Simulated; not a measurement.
# SiPH (singlet): B2PLYP, RKS PBE0, RPA-PBE over a scan of the distance Si1–H3, 6-31G

Aim: run SiPH (singlet) with these functionals over a scan of the distance Si1–H3, and hold them against the top wave-function level at the same points.

Program: an electronic-structure code, Gaussian basis. Level of theory: 6-31G, all electrons in the functionals, frozen cores in the correlation of double hybrids and RPA. These are calculated values, not measurements.

Plan: B2PLYP, RKS PBE0, RPA-PBE, at 1.176 Å; 1.363 Å; 1.483 Å; 1.609 Å; 1.812 Å; 2.020 Å; 2.322 Å; 2.803 Å; 3.247 Å; 3.941 Å; 5.070 Å.

9 further runs of the same task are left out: 7 that didn't finish, 2 set aside as unsound or not needed.

### Step 1. The system

The geometry derives from a PBE0/def2-TZVP stationary point (not a proven minimum). One bond is set to the value named and the two fragments are kept rigid.

3 atoms, charge 0, spin multiplicity 1.

Atoms are counted from 1 here; the program's logs count them from 0.

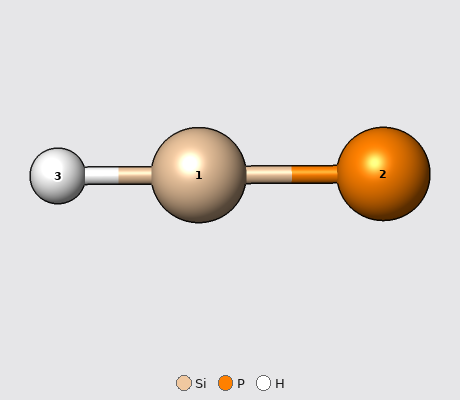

The geometry (silicon light orange, phosphorus orange, hydrogen white); atoms are numbered from 1 in the order of the file.

No dispersion term is added.

The geometry shown and the zero of energy belong to the point 1.483 Å. The yardstick, FCI, and other wave-function levels (R restricted, U unrestricted, valence and pair active spaces) come from earlier runs.

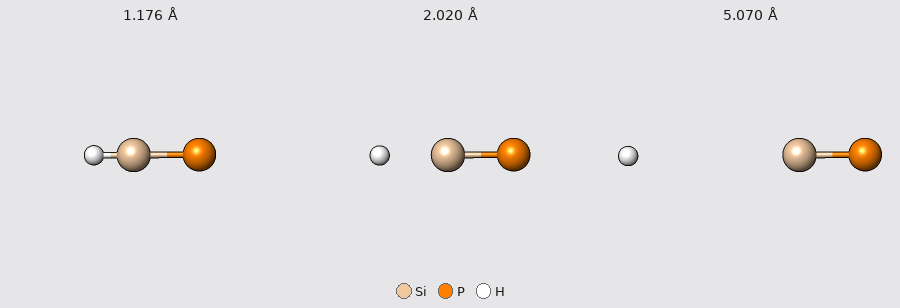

Three points of the scan; sticks are drawn by distance.

### Step 2. B2PLYP, 1.176 Å

in.yaml reads:

```yaml
crystal:
  periodic: [false, false, false]
  atoms:
    - {symbol: Si, position_ang: [0.000000, 0.000000, 0.256133]}
    - {symbol: P, position_ang: [0.000000, 0.000000, -1.688267]}
    - {symbol: H, position_ang: [0.000000, 0.000000, 1.432133]}
basis:
  gaussian: {orbitals: 6-31G}
magnetization: {spin_polarized: true, initial_magnetization: 0}
hamiltonian: {xc: {name: B2PLYP}}
correlation: {electrons: outside_noble_gas}
```

Started as:

```sh
dft run in.yaml --threads 1 --pin off --events-out ev --progress --plain --max-ram 2393MiB
```

What it wrote, cut to the lines that bear on the results:

```text
Functional definition: B2PLYP
  name "B2PLYP"
  cite "Grimme, J. Chem. Phys. 124, 034108 (2006) doi:10.1063/1.2148954"
  cite "Becke, Phys. Rev. A 38, 3098 (1988) doi:10.1103/PhysRevA.38.3098"
  cite "Lee, Yang & Parr, Phys. Rev. B 37, 785 (1988) doi:10.1103/PhysRevB.37.785"
[...]
312 factors; integrals over basis functions are off by at most 9.9e-5 eV
[...]
mean field -17167.86606365 eV, -630.9074410415 hartree, gradient 8.0e-6 eV, S^2 0.000000; 6 other end points of the search recorded, 0 dependent functions left out
10 core orbitals not correlated: weight in the atoms' cores, before any rotation towards them, 1.000 or more for the frozen orbitals, at most 0.000 for the correlated occupied ones
reference -17167.86617852 eV, -630.9074452629 hartree; 5, 5 occupied and 13, 13 virtual orbitals, 312 factors
second order -4.78414021 eV of doubles, -0.00000000 eV of singles
Total energy: -17169.15789637 eV, -630.9549150185 hartree
```

It took 9 s on 1 thread of Intel Xeon at 2.50GHz, shared host.

From the report: ⟨S²⟩ of the determinant 0.000 (pure singlet: 0.00).

### Step 3. B2PLYP, 1.363 Å

in.yaml reads:

```yaml
crystal:
  periodic: [false, false, false]
  atoms:
    - {symbol: Si, position_ang: [0.000000, 0.000000, 0.193800]}
    - {symbol: P, position_ang: [0.000000, 0.000000, -1.750600]}
    - {symbol: H, position_ang: [0.000000, 0.000000, 1.556800]}
basis:
  gaussian: {orbitals: 6-31G}
magnetization: {spin_polarized: true, initial_magnetization: 0}
hamiltonian: {xc: {name: B2PLYP}}
correlation: {electrons: outside_noble_gas}
```

Launched as before.

What it wrote, cut to the lines that bear on the results:

```text
Functional definition: B2PLYP
  name "B2PLYP"
  cite "Grimme, J. Chem. Phys. 124, 034108 (2006) doi:10.1063/1.2148954"
  cite "Becke, Phys. Rev. A 38, 3098 (1988) doi:10.1103/PhysRevA.38.3098"
  cite "Lee, Yang & Parr, Phys. Rev. B 37, 785 (1988) doi:10.1103/PhysRevB.37.785"
[...]
312 factors; integrals over basis functions are off by at most 1.5e-4 eV
[...]
mean field -17169.10807202 eV, -630.9530840073 hartree, gradient 1.5e-6 eV, S^2 0.000000; 4 other end points of the search recorded, 0 dependent functions left out
10 core orbitals not correlated: weight in the atoms' cores, before any rotation towards them, 1.000 or more for the frozen orbitals, at most 0.000 for the correlated occupied ones
reference -17169.10818905 eV, -630.9530883080 hartree; 5, 5 occupied and 13, 13 virtual orbitals, 312 factors
second order -4.87692326 eV of doubles, -0.00000000 eV of singles
Total energy: -17170.42495833 eV, -631.0014786865 hartree
```

Wall time 6 s (1 thread of Intel Xeon at 2.50GHz, shared host).

From the report: ⟨S²⟩ of the determinant 0.000 (pure singlet: 0.00).

### Step 4. B2PLYP, 1.483 Å

in.yaml reads:

```yaml
crystal:
  periodic: [false, false, false]
  atoms:
    - {symbol: Si, position_ang: [0.000000, 0.000000, 0.153800]}
    - {symbol: P, position_ang: [0.000000, 0.000000, -1.790600]}
    - {symbol: H, position_ang: [0.000000, 0.000000, 1.636800]}
basis:
  gaussian: {orbitals: 6-31G}
magnetization: {spin_polarized: true, initial_magnetization: 0}
hamiltonian: {xc: {name: B2PLYP}}
correlation: {electrons: outside_noble_gas}
```

Same command.

What it wrote, cut to the lines that bear on the results:

```text
Functional definition: B2PLYP
  name "B2PLYP"
  cite "Grimme, J. Chem. Phys. 124, 034108 (2006) doi:10.1063/1.2148954"
  cite "Becke, Phys. Rev. A 38, 3098 (1988) doi:10.1103/PhysRevA.38.3098"
  cite "Lee, Yang & Parr, Phys. Rev. B 37, 785 (1988) doi:10.1103/PhysRevB.37.785"
[...]
312 factors; integrals over basis functions are off by at most 1.7e-4 eV
[...]
mean field -17169.25929312 eV, -630.9586412801 hartree, gradient 1.5e-6 eV, S^2 0.000000; 4 other end points of the search recorded, 0 dependent functions left out
10 core orbitals not correlated: weight in the atoms' cores, before any rotation towards them, 1.000 or more for the frozen orbitals, at most 0.000 for the correlated occupied ones
reference -17169.25940851 eV, -630.9586455207 hartree; 5, 5 occupied and 13, 13 virtual orbitals, 312 factors
second order -4.95952399 eV of doubles, -0.00000000 eV of singles
Total energy: -17170.59847999 eV, -631.0078554898 hartree
```

Run time: 5.5 s. Hardware: 1 thread of Intel Xeon at 2.50GHz, shared host.

From the report: ⟨S²⟩ of the determinant 0.000 (pure singlet: 0.00).

### Step 5. B2PLYP, 1.609 Å

in.yaml reads:

```yaml
crystal:
  periodic: [false, false, false]
  atoms:
    - {symbol: Si, position_ang: [0.000000, 0.000000, 0.111800]}
    - {symbol: P, position_ang: [0.000000, 0.000000, -1.832600]}
    - {symbol: H, position_ang: [0.000000, 0.000000, 1.720800]}
basis:
  gaussian: {orbitals: 6-31G}
magnetization: {spin_polarized: true, initial_magnetization: 0}
hamiltonian: {xc: {name: B2PLYP}}
correlation: {electrons: outside_noble_gas}
```

Same command.

What it wrote, cut to the lines that bear on the results:

```text
Functional definition: B2PLYP
  name "B2PLYP"
  cite "Grimme, J. Chem. Phys. 124, 034108 (2006) doi:10.1063/1.2148954"
  cite "Becke, Phys. Rev. A 38, 3098 (1988) doi:10.1103/PhysRevA.38.3098"
  cite "Lee, Yang & Parr, Phys. Rev. B 37, 785 (1988) doi:10.1103/PhysRevB.37.785"
[...]
312 factors; integrals over basis functions are off by at most 1.8e-4 eV
[...]
mean field -17169.12846383 eV, -630.9538333923 hartree, gradient 1.5e-6 eV, S^2 0.000000; 4 other end points of the search recorded, 0 dependent functions left out
10 core orbitals not correlated: weight in the atoms' cores, before any rotation towards them, 1.000 or more for the frozen orbitals, at most 0.000 for the correlated occupied ones
reference -17169.12857834 eV, -630.9538376008 hartree; 5, 5 occupied and 13, 13 virtual orbitals, 312 factors
second order -5.06286501 eV of doubles, -0.00000000 eV of singles
Total energy: -17170.49555190 eV, -631.0040729523 hartree
```

Wall time 7 s (1 thread of Intel Xeon at 2.50GHz, shared host).

From the report: ⟨S²⟩ of the determinant 0.000 (pure singlet: 0.00).

From 1.483 Å: +9.9 kJ/mol.

### Step 6. B2PLYP, 1.812 Å

in.yaml reads:

```yaml
crystal:
  periodic: [false, false, false]
  atoms:
    - {symbol: Si, position_ang: [0.000000, 0.000000, 0.044133]}
    - {symbol: P, position_ang: [0.000000, 0.000000, -1.900267]}
    - {symbol: H, position_ang: [0.000000, 0.000000, 1.856133]}
basis:
  gaussian: {orbitals: 6-31G}
magnetization: {spin_polarized: true, initial_magnetization: 0}
hamiltonian: {xc: {name: B2PLYP}}
correlation: {electrons: outside_noble_gas}
```

Launched as before.

What it wrote, cut to the lines that bear on the results:

```text
Functional definition: B2PLYP
  name "B2PLYP"
  cite "Grimme, J. Chem. Phys. 124, 034108 (2006) doi:10.1063/1.2148954"
  cite "Becke, Phys. Rev. A 38, 3098 (1988) doi:10.1103/PhysRevA.38.3098"
  cite "Lee, Yang & Parr, Phys. Rev. B 37, 785 (1988) doi:10.1103/PhysRevB.37.785"
[...]
312 factors; integrals over basis functions are off by at most 1.6e-4 eV
[...]
mean field -17168.60357422 eV, -630.9345440553 hartree, gradient 1.5e-6 eV, S^2 0.000000; 4 other end points of the search recorded, 0 dependent functions left out
10 core orbitals not correlated: weight in the atoms' cores, before any rotation towards them, 1.000 or more for the frozen orbitals, at most 0.000 for the correlated occupied ones
reference -17168.60369103 eV, -630.9345483477 hartree; 5, 5 occupied and 13, 13 virtual orbitals, 312 factors
second order -5.25960797 eV of doubles, -0.00000000 eV of singles
Total energy: -17170.02378518 eV, -630.9867358452 hartree
```

Run time: 4.9 s. Hardware: 1 thread of Intel Xeon at 2.50GHz, shared host.

From the report: ⟨S²⟩ of the determinant 0.000 (pure singlet: 0.00).

From 1.483 Å: +55.4 kJ/mol.

### Step 7. B2PLYP, 2.020 Å

in.yaml reads:

```yaml
crystal:
  periodic: [false, false, false]
  atoms:
    - {symbol: Si, position_ang: [0.000000, 0.000000, -0.025200]}
    - {symbol: P, position_ang: [0.000000, 0.000000, -1.969600]}
    - {symbol: H, position_ang: [0.000000, 0.000000, 1.994800]}
basis:
  gaussian: {orbitals: 6-31G}
magnetization: {spin_polarized: true, initial_magnetization: 0}
hamiltonian: {xc: {name: B2PLYP}}
correlation: {electrons: outside_noble_gas}
```

Same command.

What it wrote, cut to the lines that bear on the results:

```text
Functional definition: B2PLYP
  name "B2PLYP"
  cite "Grimme, J. Chem. Phys. 124, 034108 (2006) doi:10.1063/1.2148954"
  cite "Becke, Phys. Rev. A 38, 3098 (1988) doi:10.1103/PhysRevA.38.3098"
  cite "Lee, Yang & Parr, Phys. Rev. B 37, 785 (1988) doi:10.1103/PhysRevB.37.785"
[...]
312 factors; integrals over basis functions are off by at most 1.6e-4 eV
[...]
mean field -17167.91989640 eV, -630.9094193587 hartree, gradient 3.5e-6 eV, S^2 0.000000; 6 other end points of the search recorded, 0 dependent functions left out
10 core orbitals not correlated: weight in the atoms' cores, before any rotation towards them, 1.000 or more for the frozen orbitals, at most 0.000 for the correlated occupied ones
reference -17167.92001510 eV, -630.9094237207 hartree; 5, 5 occupied and 13, 13 virtual orbitals, 312 factors
second order -5.49547601 eV of doubles, -0.00000000 eV of singles
Total energy: -17169.40379362 eV, -630.9639515756 hartree
```

Wall time 4.2 s (1 thread of Intel Xeon at 2.50GHz, shared host).

From the report: ⟨S²⟩ of the determinant 0.000 (pure singlet: 0.00).

From 1.483 Å: +115.3 kJ/mol.

### Step 8. B2PLYP, 2.322 Å

in.yaml reads:

```yaml
crystal:
  periodic: [false, false, false]
  atoms:
    - {symbol: Si, position_ang: [0.000000, 0.000000, -0.125867]}
    - {symbol: P, position_ang: [0.000000, 0.000000, -2.070267]}
    - {symbol: H, position_ang: [0.000000, 0.000000, 2.196133]}
basis:
  gaussian: {orbitals: 6-31G}
magnetization: {spin_polarized: true, initial_magnetization: 0}
hamiltonian: {xc: {name: B2PLYP}}
correlation: {electrons: outside_noble_gas}
```

The command is unchanged.

What it wrote, cut to the lines that bear on the results:

```text
Functional definition: B2PLYP
  name "B2PLYP"
  cite "Grimme, J. Chem. Phys. 124, 034108 (2006) doi:10.1063/1.2148954"
  cite "Becke, Phys. Rev. A 38, 3098 (1988) doi:10.1103/PhysRevA.38.3098"
  cite "Lee, Yang & Parr, Phys. Rev. B 37, 785 (1988) doi:10.1103/PhysRevB.37.785"
[...]
312 factors; integrals over basis functions are off by at most 1.2e-4 eV
[...]
mean field -17167.07682974 eV, -630.8784372303 hartree, gradient 2.0e-6 eV, S^2 0.435205; 8 other end points of the search recorded, 0 dependent functions left out
10 core orbitals not correlated: weight in the atoms' cores, before any rotation towards them, 1.000 or more for the frozen orbitals, at most 0.000 for the correlated occupied ones
reference -17167.07694922 eV, -630.8784416211 hartree; 5, 5 occupied and 13, 13 virtual orbitals, 312 factors
second order -5.08746083 eV of doubles, -0.00000000 eV of singles
Total energy: -17168.45056364 eV, -630.9289210202 hartree
```

Run time: 6.5 s. Hardware: 1 thread of Intel Xeon at 2.50GHz, shared host.

From the report: ⟨S²⟩ of the determinant 0.435 (pure singlet: 0.00).

From 1.483 Å: +207.2 kJ/mol.

### Step 9. B2PLYP, 2.803 Å

in.yaml reads:

```yaml
crystal:
  periodic: [false, false, false]
  atoms:
    - {symbol: Si, position_ang: [0.000000, 0.000000, 0.286200]}
    - {symbol: P, position_ang: [0.000000, 0.000000, 2.230600]}
    - {symbol: H, position_ang: [0.000000, 0.000000, -2.516800]}
basis:
  gaussian: {orbitals: 6-31G}
magnetization: {spin_polarized: true, initial_magnetization: 0}
hamiltonian: {xc: {name: B2PLYP}}
correlation: {electrons: outside_noble_gas}
```

The command is unchanged.

What it wrote, cut to the lines that bear on the results:

```text
Functional definition: B2PLYP
  name "B2PLYP"
  cite "Grimme, J. Chem. Phys. 124, 034108 (2006) doi:10.1063/1.2148954"
  cite "Becke, Phys. Rev. A 38, 3098 (1988) doi:10.1103/PhysRevA.38.3098"
  cite "Lee, Yang & Parr, Phys. Rev. B 37, 785 (1988) doi:10.1103/PhysRevB.37.785"
[...]
312 factors; integrals over basis functions are off by at most 1.1e-4 eV
[...]
mean field -17166.57049288 eV, -630.8598296940 hartree, gradient 1.4e-6 eV, S^2 0.860818; 12 other end points of the search recorded, 0 dependent functions left out
10 core orbitals not correlated: weight in the atoms' cores, before any rotation towards them, 1.000 or more for the frozen orbitals, at most 0.000 for the correlated occupied ones
reference -17166.57061752 eV, -630.8598342745 hartree; 5, 5 occupied and 13, 13 virtual orbitals, 312 factors
second order -4.68373418 eV of doubles, -0.00000000 eV of singles
Total energy: -17167.83522575 eV, -630.9063077698 hartree
```

It took 13 s on 1 thread of Intel Xeon at 2.50GHz, shared host.

From the report: ⟨S²⟩ of the determinant 0.861 (pure singlet: 0.00). The determinant is far from a pure spin state, so its energy mixes those of several spin states (harmless only where they are near-degenerate, as at dissociation).

From 1.483 Å: +266.6 kJ/mol.

### Step 10. B2PLYP, 3.247 Å

in.yaml reads:

```yaml
crystal:
  periodic: [false, false, false]
  atoms:
    - {symbol: Si, position_ang: [0.000000, 0.000000, 0.434200]}
    - {symbol: P, position_ang: [0.000000, 0.000000, 2.378600]}
    - {symbol: H, position_ang: [0.000000, 0.000000, -2.812800]}
basis:
  gaussian: {orbitals: 6-31G}
magnetization: {spin_polarized: true, initial_magnetization: 0}
hamiltonian: {xc: {name: B2PLYP}}
correlation: {electrons: outside_noble_gas}
```

Same command.

What it wrote, cut to the lines that bear on the results:

```text
Functional definition: B2PLYP
  name "B2PLYP"
  cite "Grimme, J. Chem. Phys. 124, 034108 (2006) doi:10.1063/1.2148954"
  cite "Becke, Phys. Rev. A 38, 3098 (1988) doi:10.1103/PhysRevA.38.3098"
  cite "Lee, Yang & Parr, Phys. Rev. B 37, 785 (1988) doi:10.1103/PhysRevB.37.785"
[...]
312 factors; integrals over basis functions are off by at most 1.6e-4 eV
[...]
mean field -17166.43993874 eV, -630.8550319177 hartree, gradient 2.1e-6 eV, S^2 0.967274; 13 other end points of the search recorded, 0 dependent functions left out
10 core orbitals not correlated: weight in the atoms' cores, before any rotation towards them, 1.000 or more for the frozen orbitals, at most 0.000 for the correlated occupied ones
reference -17166.44006921 eV, -630.8550367125 hartree; 5, 5 occupied and 13, 13 virtual orbitals, 312 factors
second order -4.60203393 eV of doubles, -0.00000000 eV of singles
Total energy: -17167.68261837 eV, -630.9006995519 hartree
```

Wall time 12 s (1 thread of Intel Xeon at 2.50GHz, shared host).

From the report: ⟨S²⟩ of the determinant 0.967 (pure singlet: 0.00). The determinant is far from a pure spin state, so its energy mixes those of several spin states (harmless only where they are near-degenerate, as at dissociation).

From 1.483 Å: +281.3 kJ/mol.

### Step 11. B2PLYP, 3.941 Å

in.yaml reads:

```yaml
crystal:
  periodic: [false, false, false]
  atoms:
    - {symbol: Si, position_ang: [0.000000, 0.000000, -0.665533]}
    - {symbol: P, position_ang: [0.000000, 0.000000, -2.609933]}
    - {symbol: H, position_ang: [0.000000, 0.000000, 3.275467]}
basis:
  gaussian: {orbitals: 6-31G}
magnetization: {spin_polarized: true, initial_magnetization: 0}
hamiltonian: {xc: {name: B2PLYP}}
correlation: {electrons: outside_noble_gas}
```

Launched as before.

What it wrote, cut to the lines that bear on the results:

```text
Functional definition: B2PLYP
  name "B2PLYP"
  cite "Grimme, J. Chem. Phys. 124, 034108 (2006) doi:10.1063/1.2148954"
  cite "Becke, Phys. Rev. A 38, 3098 (1988) doi:10.1103/PhysRevA.38.3098"
  cite "Lee, Yang & Parr, Phys. Rev. B 37, 785 (1988) doi:10.1103/PhysRevB.37.785"
[...]
313 factors; integrals over basis functions are off by at most 1.2e-4 eV
[...]
mean field -17166.38571556 eV, -630.8530392526 hartree, gradient 7.9e-7 eV, S^2 1.004310; 8 other end points of the search recorded, 0 dependent functions left out
10 core orbitals not correlated: weight in the atoms' cores, before any rotation towards them, 1.000 or more for the frozen orbitals, at most 0.000 for the correlated occupied ones
reference -17166.38585449 eV, -630.8530443583 hartree; 5, 5 occupied and 13, 13 virtual orbitals, 313 factors
second order -4.57417837 eV of doubles, -0.00000000 eV of singles
Total energy: -17167.62088265 eV, -630.8984308060 hartree
```

It took 11 s on 1 thread of Intel Xeon at 2.50GHz, shared host.

From the report: ⟨S²⟩ of the determinant 1.004 (pure singlet: 0.00). The determinant is far from a pure spin state, so its energy mixes those of several spin states (harmless only where they are near-degenerate, as at dissociation).

From 1.483 Å: +287.3 kJ/mol.

### Step 12. B2PLYP, 5.070 Å

in.yaml reads:

```yaml
crystal:
  periodic: [false, false, false]
  atoms:
    - {symbol: Si, position_ang: [0.000000, 0.000000, -1.041867]}
    - {symbol: P, position_ang: [0.000000, 0.000000, -2.986267]}
    - {symbol: H, position_ang: [0.000000, 0.000000, 4.028133]}
basis:
  gaussian: {orbitals: 6-31G}
magnetization: {spin_polarized: true, initial_magnetization: 0}
hamiltonian: {xc: {name: B2PLYP}}
correlation: {electrons: outside_noble_gas}
```

Same command.

What it wrote, cut to the lines that bear on the results:

```text
Functional definition: B2PLYP
  name "B2PLYP"
  cite "Grimme, J. Chem. Phys. 124, 034108 (2006) doi:10.1063/1.2148954"
  cite "Becke, Phys. Rev. A 38, 3098 (1988) doi:10.1103/PhysRevA.38.3098"
  cite "Lee, Yang & Parr, Phys. Rev. B 37, 785 (1988) doi:10.1103/PhysRevB.37.785"
[...]
312 factors; integrals over basis functions are off by at most 1.7e-4 eV
[...]
mean field -17166.36928203 eV, -630.8524353317 hartree, gradient 1.6e-6 eV, S^2 1.010054; 8 other end points of the search recorded, 0 dependent functions left out
10 core orbitals not correlated: weight in the atoms' cores, before any rotation towards them, 1.000 or more for the frozen orbitals, at most 0.000 for the correlated occupied ones
reference -17166.36943924 eV, -630.8524411090 hartree; 5, 5 occupied and 13, 13 virtual orbitals, 312 factors
second order -4.56857998 eV of doubles, -0.00000000 eV of singles
Total energy: -17167.60295583 eV, -630.8977720077 hartree
```

Wall time 11 s (1 thread of Intel Xeon at 2.50GHz, shared host).

From the report: ⟨S²⟩ of the determinant 1.010 (pure singlet: 0.00). The determinant is far from a pure spin state, so its energy mixes those of several spin states (harmless only where they are near-degenerate, as at dissociation).

From 1.483 Å: +289.0 kJ/mol.

### Step 13. RKS PBE0, 1.176 Å

in.yaml reads:

```yaml
crystal:
  periodic: [false, false, false]
  atoms:
    - {symbol: Si, position_ang: [0.000000, 0.000000, 0.256133]}
    - {symbol: P, position_ang: [0.000000, 0.000000, -1.688267]}
    - {symbol: H, position_ang: [0.000000, 0.000000, 1.432133]}
basis:
  gaussian: {orbitals: 6-31G}
hamiltonian: {xc: {name: PBE0}}
```

Launched as before.

What it wrote, cut to the lines that bear on the results:

```text
Functional definition: PBE0
  name "PBE0"
  cite "Adamo & Barone, J. Chem. Phys. 110, 6158 (1999) doi:10.1063/1.478522"
  cite "Perdew, Burke & Ernzerhof, Phys. Rev. Lett. 77, 3865 (1996) doi:10.1103/PhysRevLett.77.3865"
  parent pbe
[...]
312 factors; integrals over basis functions are off by at most 9.9e-5 eV
[...]
mean field -17170.07635440 eV, -630.9886677286 hartree, gradient 3.6e-5 eV, S^2 0.000000; 0 other end points of the search recorded, 0 dependent functions left out
reference -17170.07637436 eV, -630.9886684621 hartree; 15, 15 occupied and 13, 13 virtual orbitals, 312 factors
Total energy: -17170.07637436 eV, -630.9886684621 hartree
```

Wall time 1.6 s (1 thread of Intel Xeon at 2.50GHz, shared host).

### Step 14. RKS PBE0, 1.363 Å

in.yaml reads:

```yaml
crystal:
  periodic: [false, false, false]
  atoms:
    - {symbol: Si, position_ang: [0.000000, 0.000000, 0.193800]}
    - {symbol: P, position_ang: [0.000000, 0.000000, -1.750600]}
    - {symbol: H, position_ang: [0.000000, 0.000000, 1.556800]}
basis:
  gaussian: {orbitals: 6-31G}
hamiltonian: {xc: {name: PBE0}}
```

Same command.

What it wrote, cut to the lines that bear on the results:

```text
Functional definition: PBE0
  name "PBE0"
  cite "Adamo & Barone, J. Chem. Phys. 110, 6158 (1999) doi:10.1063/1.478522"
  cite "Perdew, Burke & Ernzerhof, Phys. Rev. Lett. 77, 3865 (1996) doi:10.1103/PhysRevLett.77.3865"
  parent pbe
[...]
312 factors; integrals over basis functions are off by at most 1.5e-4 eV
[...]
mean field -17171.35893187 eV, -631.0358015812 hartree, gradient 3.8e-5 eV, S^2 0.000000; 0 other end points of the search recorded, 0 dependent functions left out
reference -17171.35895189 eV, -631.0358023168 hartree; 15, 15 occupied and 13, 13 virtual orbitals, 312 factors
Total energy: -17171.35895189 eV, -631.0358023168 hartree
```

Run time: 2.2 s. Hardware: 1 thread of Intel Xeon at 2.50GHz, shared host.

(Part 1 of 3 ends here.)
